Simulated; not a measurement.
**Single-point calculation, with input and output: PdPtAu**

System: PdPtAu (3 atoms in the cell).
Method: DFT, PBEsol, plane waves, PAW, spin-orbit coupling.

The structure derives from a Materials Project entry. Figures and captions count atoms from 1; the log counts them from 0 in places.

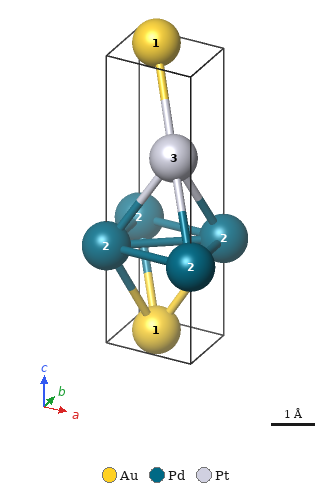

Figure 1. The structure as given in the input (ball-and-stick view of the cell of the calculation, seen slightly off an axis; atoms are numbered from 1 in the order of the input). An atom can appear more than once, as a periodic image. Near neighbours in the periodic cell (some may lie outside the picture): Au has 6 Au at 2.85 Å, 3 Pd at 2.86 Å and 3 Pt at 2.91 Å; Pd has 3 Au at 2.86 Å, 6 Pd at 2.85 Å and 3 Pt at 2.78 Å; Pt has 3 Au at 2.91 Å, 3 Pd at 2.78 Å and 6 Pt at 2.85 Å.

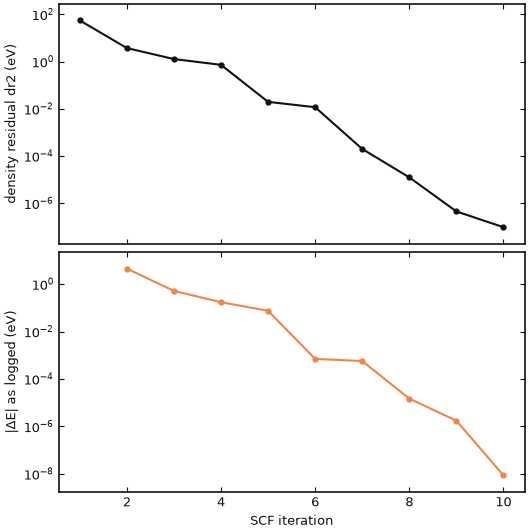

Figure 2. Convergence of the self-consistent field: density residual dr2 and size of the energy change against the SCF iteration. The residual falls at every step.

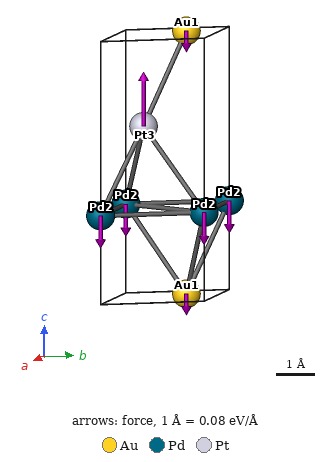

Figure 3. Forces on the atoms as pink arrows (ball-and-stick view of the cell of the calculation, seen slightly off an axis; atoms are numbered from 1 in the order of the input). The largest act on Pt3 (0.12 eV/Å); Pd2 (0.07 eV/Å); Au1 (0.05 eV/Å). The geometry is not a stationary point of this energy.

These pictures come from the run below.

### Input
```yaml
crystal:
  lattice:
    - [2.849517659466, 2.886758843508e-11, 0.0]
    - [-1.424758829758, 2.467754681615, 0.0]
    - [0.0, 0.0, 6.9863801153]
  atoms:
    - { symbol: Au, position: [0.3333333333333, 0.6666666666667, 0.002954] }
    - { symbol: Pd, position: [0.0, 0.0, 0.337955] }
    - { symbol: Pt, position: [0.6666666666667, 0.3333333333333, 0.659091] }
basis:
  ecutwfc: 420
  ecutrho_ratio: 4
kpoints:
  mp_grid: { grid: [10, 10, 4] }
hamiltonian:
  xc: pbesol
scf:
  occupations: { method: gaussian, width: 0.05 }
  mixing: { preconditioner: local_kerker }
  initial_density: { chi_scale: 0.1 }
output:
  forces: true
  stress: true
magnetization:
  noncollinear: true
  spin_orbit: true
```

Command:
```bash
dft run input.yaml --threads 4 --pin off --max-ram 9216MiB --backend cpu --events-out ev --progress --plain --runs-dir out
```

### What the program printed
```
Engine: dft, aarch64-unknown-linux-gnu
Pseudopotentials: kind: paw_fr
Pseudopotential: Au, paw_fr, valence charge 19, recommended cutoff 420 eV (normal), Au.paw#standard-fr
Pseudopotential: Pd, paw_fr, valence charge 18, recommended cutoff 420 eV (normal), Pd.paw#standard-fr
Pseudopotential: Pt, paw_fr, valence charge 18, recommended cutoff 420 eV (normal), Pt.paw#standard-fr
Functional definition: PBEsol
  exchange = pbesol_x
  correlation = pbesol_c
non-collinear run that drives no moment, with spin-orbit: no starting moment large enough to seed its density (crystal.atoms[].spin), no starting occupations that ask for one, no magnetisation constraint and no magnetic field, so the semilocal B_xc is pinned to zero
Crystal: 3 atoms, lattice volume = 49.128 Å³
Basis set: ecut = 420 eV, 959 PW (Γ), exchange–correlation on 40×40×96 points (8 copies of the dense FFT grid, shifted against one another)
Bands: 66, of which v1, the nominal top of the filled ones, is band 55 counted from 1 (54 counted from 0)
Symmetry: 6 space group operations + 6 with time reversal
Magnetic group: BNS 156.50 (UNI 1280), of the structure as read, at distance tolerance 3.7e-5 Å
k-points: 50 of 400 (time reversal used)
Projection manifold: j_resolved (fully-relativistic pseudo-atomic orbitals)
Non-local potential: Au, projectors of the file, l = 0: 3, l = 1: 4, l = 2: 4, l = 3: 2
Non-local potential: Pd, projectors of the file, l = 0: 2, l = 1: 4, l = 2: 4, l = 3: 2
Non-local potential: Pt, projectors of the file, l = 0: 3, l = 1: 4, l = 2: 4, l = 3: 2
PAW form: soft (Blöchl's): semilocal exchange-correlation on the pseudo side does not see the compensation charge
PAW frozen core: Au, regenerated for the run's functional, and the local potential with it (the file was generated under x = pbe(κ = 0.804, μ = 0.2195149727645171), c = pbe(β = 0.06672455060314922))
PAW frozen core: Pd, regenerated for the run's functional, and the local potential with it (the file was generated under x = pbe(κ = 0.804, μ = 0.2195149727645171), c = pbe(β = 0.06672455060314922))
PAW frozen core: Pt, regenerated for the run's functional, and the local potential with it (the file was generated under x = pbe(κ = 0.804, μ = 0.2195149727645171), c = pbe(β = 0.06672455060314922))
PAW one-centre angular grid: Au, 590 points (default); XC on 64 Gauss nodes
PAW one-centre angular grid: Pd, 590 points (default); XC on 64 Gauss nodes
PAW one-centre angular grid: Pt, 590 points (default); XC on 64 Gauss nodes
Initial density: superposition of atomic densities (chi_scale 0.1, normalization cell, long waves kept (reshape's long-wave potential 0.29 eV rms))
Initial wavefunctions: pseudopotential atomic-orbital guess
Functional: x = pbesol(κ = 0.804, μ = 0.12345679012345678), c = pbesol(β = 0.046)
spin=Noncollinear: local-Kerker preconditioning applied to the charge; magnetization (m_x, m_y, m_z) channels mix plain (no charge-response kernel on spin).
SCF iter   1: F=—  HF=-32375.532070 eV  |F-HF|=—  |Δ(HF+E_count)|=         —  Δρ=1.82e-1  dr2=5.53e1  dr2_m=0.00e0 (ungated)  ethr=3.10e-3  |M|=0.00e0 ∫|m|=0.00e0 μB  |m|>n=0.0e0 m-floor=0.0e0 τ_xc=0.0e0  β_m=0.30  ⟨swp⟩=7.3  Hψ=15043  notcnv=0  defer=27
SCF iter   2: F=—  HF=-32371.049724 eV  |F-HF|=—  |Δ(HF+E_count)|=    4.48e0  Δρ=8.00e-2  dr2=3.74e0  dr2_m=0.00e0 (ungated)  ethr=3.10e-3  |M|=0.00e0 ∫|m|=0.00e0 μB  |m|>n=0.0e0 m-floor=0.0e0 τ_xc=0.0e0  β_m=0.31  ⟨swp⟩=2.9  Hψ=6733  notcnv=0  defer=240
SCF iter   3: F=—  HF=-32370.535809 eV  |F-HF|=—  |Δ(HF+E_count)|=   5.14e-1  Δρ=4.58e-2  dr2=1.28e0  dr2_m=0.00e0 (ungated)  ethr=3.10e-3  |M|=0.00e0 ∫|m|=0.00e0 μB  |m|>n=0.0e0 m-floor=0.0e0 τ_xc=0.0e0  β_m=0.39  ⟨swp⟩=2.3  Hψ=4797  notcnv=0  defer=236
SCF iter   4: F=—  HF=-32370.363389 eV  |F-HF|=—  |Δ(HF+E_count)|=   1.72e-1  Δρ=2.93e-2  dr2=7.28e-1  dr2_m=0.00e0 (ungated)  ethr=2.33e-3  |M|=0.00e0 ∫|m|=0.00e0 μB  |m|>n=0.0e0 m-floor=0.0e0 τ_xc=0.0e0  β_m=0.44  ⟨swp⟩=2.1  Hψ=3665  notcnv=0  defer=240
SCF iter   5: F=—  HF=-32370.288646 eV  |F-HF|=—  |Δ(HF+E_count)|=   7.47e-2  Δρ=9.14e-3  dr2=1.97e-2  dr2_m=0.00e0 (ungated)  ethr=1.32e-3  |M|=0.00e0 ∫|m|=0.00e0 μB  |m|>n=0.0e0 m-floor=0.0e0 τ_xc=0.0e0  β_m=0.66  ⟨swp⟩=2.2  Hψ=3976  notcnv=0  defer=240
SCF iter   6: F=—  HF=-32370.289347 eV  |F-HF|=—  |Δ(HF+E_count)|=   7.01e-4  Δρ=3.14e-3  dr2=1.17e-2  dr2_m=0.00e0 (ungated)  ethr=3.57e-5  |M|=0.00e0 ∫|m|=0.00e0 μB  |m|>n=0.0e0 m-floor=0.0e0 τ_xc=0.0e0  β_m=0.66  ⟨swp⟩=2.0  Hψ=6608  notcnv=0  defer=244
SCF iter   7: F=—  HF=-32370.288779 eV  |F-HF|=—  |Δ(HF+E_count)|=   5.68e-4  Δρ=4.86e-4  dr2=2.00e-4  dr2_m=0.00e0 (ungated)  ethr=2.13e-5  |M|=0.00e0 ∫|m|=0.00e0 μB  |m|>n=0.0e0 m-floor=0.0e0 τ_xc=0.0e0  β_m=0.77  ⟨swp⟩=1.0  Hψ=3056  notcnv=0  defer=244
SCF iter   8: F=—  HF=-32370.288764 eV  |F-HF|=—  |Δ(HF+E_count)|=   1.49e-5  Δρ=1.05e-4  dr2=1.25e-5  dr2_m=0.00e0 (ungated)  ethr=3.64e-7  |M|=0.00e0 ∫|m|=0.00e0 μB  |m|>n=0.0e0 m-floor=0.0e0 τ_xc=0.0e0  β_m=0.83  ⟨swp⟩=1.2  Hψ=3107  notcnv=0  defer=244
SCF iter   9: F=—  HF=-32370.288766 eV  |F-HF|=—  |Δ(HF+E_count)|=   1.74e-6  Δρ=1.91e-5  dr2=4.52e-7  dr2_m=0.00e0 (ungated)  ethr=2.28e-8  |M|=0.00e0 ∫|m|=0.00e0 μB  |m|>n=0.0e0 m-floor=0.0e0 τ_xc=0.0e0  β_m=0.88  ⟨swp⟩=1.7  Hψ=3520  notcnv=0  defer=244
SCF iter  10: F=-32370.288766 eV  HF=-32370.288766 eV  |F-HF|=9.25e-8  |Δ(HF+E_count)|=   8.64e-9  Δρ=7.15e-6  dr2=9.72e-8  dr2_m=0.00e0 (ungated)  ethr=1.82e-10  |M|=0.00e0 ∫|m|=0.00e0 μB  |m|>n=0.0e0 m-floor=0.0e0 τ_xc=0.0e0  ⟨swp⟩=3.9  Hψ=9987  notcnv=0
SCF 1 converged in 10 iterations: F = -32370.288766 eV  dr2 = 9.72e-8
  greatest PAW one-centre occupation: 1.001 electrons in one spin orbital (limit 2), on the Au atom at site 0 (counted from 0), in its partial waves of l = 0
SCF converged after 10 iterations
Magnetization: |M| = 0.0000 μB,  M = (+0.0000, +0.0000, +0.0000) μB
Absolute magnetization: 0.0000 μB (∫|m|)
  site 0: m = (+0.0000, +0.0000, +0.0000) μB, |m| = 0.0000 μB  (R = 1.18 Å)
  site 1: m = (+0.0000, +0.0000, +0.0000) μB, |m| = 0.0000 μB  (R = 1.15 Å)
  site 2: m = (+0.0000, +0.0000, +0.0000) μB, |m| = 0.0000 μB  (R = 1.15 Å)
Free energy (F): -32370.288766 eV
Harris-Foulkes:  -32370.288766 eV  (|F-HF|=9.25e-8)
Internal energy: -32370.282489 eV  (E = F + TS)
E sigma→0 (E₀):  -32370.285627 eV
Entropy (-TS):   -0.006277 eV (-2.092 meV/atom)
Fermi energy:    19.661053 eV
--- Per-component energies (eV) ---
  E_band       = -555.033470
  E_kinetic    = 1750.794214
  E_local      = -5109.382069  (includes V_loc(G=0)·N_el)
  E_nonlocal   = 474.051703
  E_hartree    = 2043.940949
  E_xc         = -653.034944
  E_vxc        = -786.155382  (∫ρ·V_xc dr)
  E_paw        = -22620.838275  (= ΣΔE_a)
  E_vpaw       = -972.227724  (= ΣTr[D̂ρ^β])
  E_aug_tail   = 0.001731  (compensation charges beyond the density's cutoff)
  E_ewald      = -8256.727426
  E_core_change = 0.911627  (= ΣΔE_core)
  E_smearing   = -0.006277  (= −TS)
  E_closure    = -0.000000  (closes the sum)
  Σ components = -32370.288766   (vs F -32370.288766, Δ=0.00e0)
--- Forces (eV/Å), atoms counted from 1 ---
  atom   1  Au    -0.00000000     0.00000000    -0.04644618
  atom   2  Pd    -0.00000000     0.00000000    -0.07023239
  atom   3  Pt     0.00000000    -0.00000000     0.11649064
  max |Σ_I F_I| component: 1.88e-4 eV/Å
--- Stress (GPa, compression-positive) ---
      -11.528850      -0.000000       0.000000
       -0.000000     -11.528850      -0.000000
        0.000000      -0.000000      -9.843417
  P = ⅓ Tr σ = -10.9670 GPa (-109.670 kbar)
```

### Summary

```json
{"quantity": "outcome", "value": "converged"}
{"quantity": "space group (tolerance 0.01 Å)", "value": "P3m1 (156)"}
{"quantity": "electrons treated", "value": "55"}
{"quantity": "free energy", "value": "−32370.2888 eV"}
{"quantity": "Fermi energy", "value": "19.661 eV"}
{"quantity": "net moment of the cell", "value": "0.00 μB"}
{"quantity": "integrated absolute moment", "value": "0.00 μB"}
{"quantity": "pressure", "value": "−10.97 GPa"}
{"quantity": "largest force (length of the vector)", "value": "0.116 eV/Å"}
{"quantity": "hardware", "value": "4 threads of Arm Neoverse V1, 112 GiB of memory available, shared host"}
{"quantity": "wall time", "value": "13 s (CPU time 50 s)"}
{"quantity": "peak memory", "value": "0.77 GiB"}
```

Settings chosen away from the usual ones: scf.mixing.preconditioner = "local_kerker", scf.initial_density.chi_scale = 0.1. The cell is under a tension of 11.0 GPa at this level, so it is not at its equilibrium volume.
